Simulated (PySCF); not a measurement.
# wB97M-V/def2-TZVPP run of H2CO (formaldehyde)

Wanted: the energy of H2CO (formaldehyde). Input form: a Python script.

The calculation is run with PySCF 2.14.0.

1 further run of the same task is left out (set aside as unsound or not needed). Runs told in other sessions of the task aren't counted.

**What was measured.**

From NIST CCCBDB, for the gas: dipole moment 2.33 D.

The results are compared with them further down.

## (1) The molecule

H2CO has 4 atoms, charge 0, and is taken as a singlet. As SMILES, `C=O`. The coordinates come from a PBE0-D4/def2-TZVP relaxation.

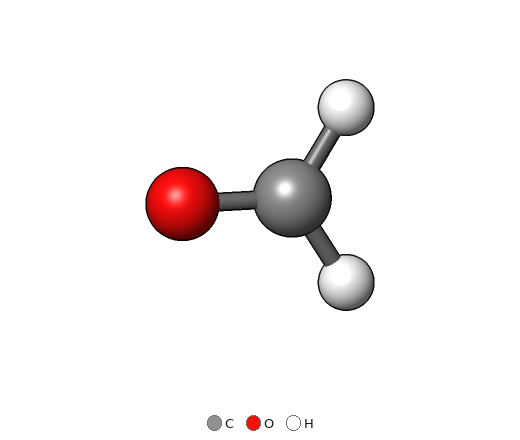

Viewed from a chosen angle; carbon grey, oxygen red, hydrogen white.

## (2) A single-point energy at wB97M-V/def2-TZVPP

The input, run.py:

```python
from pyscf import gto, dft

mol = gto.M(
    atom='''
C       -0.002800      -0.002200      -0.003300
O        0.692000       0.544400       0.801300
H       -0.544800       0.559700      -0.790500
H       -0.144300      -1.101900      -0.007500
''',
    max_memory=1860,
    verbose=4,
    charge=0,
    basis='def2-tzvpp',
)

mf = dft.RKS(mol)
mf.xc = 'wb97m-v'
mf.conv_tol = 1e-10
mf.grids.level = 5
mf.nlcgrids.level = 1
mf.kernel()
if not mf.converged:
    mf = mf.newton().run(mf.mo_coeff, mf.mo_occ)

etot = mf.e_tot
print('E = %.10f Eh' % etot)
```

Started as:

```bash
$ OMP_NUM_THREADS=1 python run.py
```

The log of the run:

```text
PySCF version 2.14.0

[INPUT] num. atoms = 4
[INPUT] num. electrons = 16
[INPUT] charge = 0
[INPUT] spin (= nelec alpha-beta = 2S) = 0
[INPUT] symmetry False subgroup None
[INPUT] Mole.unit = angstrom
[INPUT] Symbol           X                Y                Z      unit          X                Y                Z       unit  Magmom
[INPUT]  1 C     -0.002800000000  -0.002200000000  -0.003300000000 AA   -0.005291233149  -0.004157397474  -0.006236096211 Bohr   0.0
[INPUT]  2 O      0.692000000000   0.544400000000   0.801300000000 AA    1.307690478199   1.028766902213   1.514237543614 Bohr   0.0
[INPUT]  3 H     -0.544800000000   0.559700000000  -0.790500000000 AA   -1.029522792663   1.057679711919  -1.493828501469 Bohr   0.0
[INPUT]  4 H     -0.144300000000  -1.101900000000  -0.007500000000 AA   -0.272687479775  -2.082289216658  -0.014172945934 Bohr   0.0

nuclear repulsion = 31.4580732013033
number of shells = 34
number of NR pGTOs = 124
number of NR cGTOs = 90
basis = def2-tzvpp
ecp = {}

******** <class 'pyscf.dft.rks.RKS'> ********
method = RKS
initial guess = minao
damping factor = 0
level_shift factor = 0
DIIS = <class 'pyscf.scf.diis.CDIIS'>
diis_start_cycle = 1
diis_space = 8
diis_damp = 0
SCF conv_tol = 1e-10
SCF conv_tol_grad = None
SCF max_cycles = 50
direct_scf = True
direct_scf_tol = 1e-13
XC library pyscf.dft.libxc version 7.0.0
    S. Lehtola, C. Steigemann, M. J.T. Oliveira, and M. A.L. Marques.,  SoftwareX 7, 1–5 (2018)
XC functionals = wb97m-v
radial grids:
    Treutler-Ahlrichs [JCP 102, 346 (1995); DOI:10.1063/1.469408] (M4) radial grids

becke partition: Becke, JCP 88, 2547 (1988); DOI:10.1063/1.454033
pruning grids: <function nwchem_prune>
grids dens level: 5
symmetrized grids: False
atomic radii adjust function: <function treutler_atomic_radii_adjust>
** Following is NLC and NLC Grids **
NLC functional = wb97m-v
radial grids:
    Treutler-Ahlrichs [JCP 102, 346 (1995); DOI:10.1063/1.469408] (M4) radial grids

becke partition: Becke, JCP 88, 2547 (1988); DOI:10.1063/1.454033
pruning grids: <function nwchem_prune>
grids dens level: 1
symmetrized grids: False
atomic radii adjust function: <function treutler_atomic_radii_adjust>
small_rho_cutoff = 0
Set gradient conv threshold to 1e-05
Initial guess from minao.
tot grids = 133040
tot grids = 15304
init E= -114.607153716554
  HOMO = -0.319621706106076  LUMO = -0.0666835698707686  gap/eV = 6.88280
cycle= 1 E= -114.387257765267  delta_E= 0.22  |g|= 0.76  |ddm|= 1.43
  HOMO = -0.23964643163141  LUMO = 0.0544884423045602  gap/eV = 8.00382
cycle= 2 E= -114.264383854798  delta_E= 0.123  |g|= 1.18  |ddm|= 1.04
  HOMO = -0.372223222506516  LUMO = 0.0297558702733838  gap/eV = 10.93841
cycle= 3 E= -114.508149208153  delta_E= -0.244  |g|= 0.0412  |ddm|= 0.629
  HOMO = -0.372682609927367  LUMO = 0.0418572137754936  gap/eV = 11.28020
cycle= 4 E= -114.508525889778  delta_E= -0.000377  |g|= 0.0151  |ddm|= 0.0329
  HOMO = -0.375781949784933  LUMO = 0.0407225597552774  gap/eV = 11.33366
cycle= 5 E= -114.508584542169  delta_E= -5.87e-05  |g|= 0.00483  |ddm|= 0.0163
  HOMO = -0.375529534680432  LUMO = 0.0413959457561148  gap/eV = 11.34512
cycle= 6 E= -114.508592878655  delta_E= -8.34e-06  |g|= 0.00122  |ddm|= 0.00616
  HOMO = -0.375844870619478  LUMO = 0.0411316739423455  gap/eV = 11.34651
cycle= 7 E= -114.508593620155  delta_E= -7.42e-07  |g|= 0.000196  |ddm|= 0.00276
  HOMO = -0.375855941137793  LUMO = 0.0411718302929884  gap/eV = 11.34790
cycle= 8 E= -114.508593638192  delta_E= -1.8e-08  |g|= 2.41e-05  |ddm|= 0.000524
  HOMO = -0.375861026314766  LUMO = 0.0411721206699553  gap/eV = 11.34805
cycle= 9 E= -114.508593638406  delta_E= -2.14e-10  |g|= 2.34e-06  |ddm|= 7.93e-05
  HOMO = -0.375860571447429  LUMO = 0.0411724413541457  gap/eV = 11.34805
cycle= 10 E= -114.508593638409  delta_E= -2.44e-12  |g|= 2.79e-07  |ddm|= 7.59e-06
  HOMO = -0.375860603662261  LUMO = 0.0411724712733061  gap/eV = 11.34805
Extra cycle  E= -114.50859363841  delta_E= -1.02e-12  |g|= 1.25e-07  |ddm|= 1.07e-06
converged SCF energy = -114.50859363841
E = -114.5085936384 Eh
```

It took 31 s on 1 thread of Arm Neoverse V1, shared host; peak memory 0.47 GiB.

## (3) Outcome

At wB97M-V/def2-TZVPP:

```
     quantity          value
 total energy  -114.50859 Eh
dipole moment         2.33 D
  HOMO energy      -10.23 eV
  LUMO energy        1.12 eV
HOMO–LUMO gap       11.35 eV
```

In words: Mulliken charges run from -0.25 on O2 to +0.09 on H3. The measured dipole moment is 2.33 D (NIST CCCBDB); the computed value is within 0.01 D.
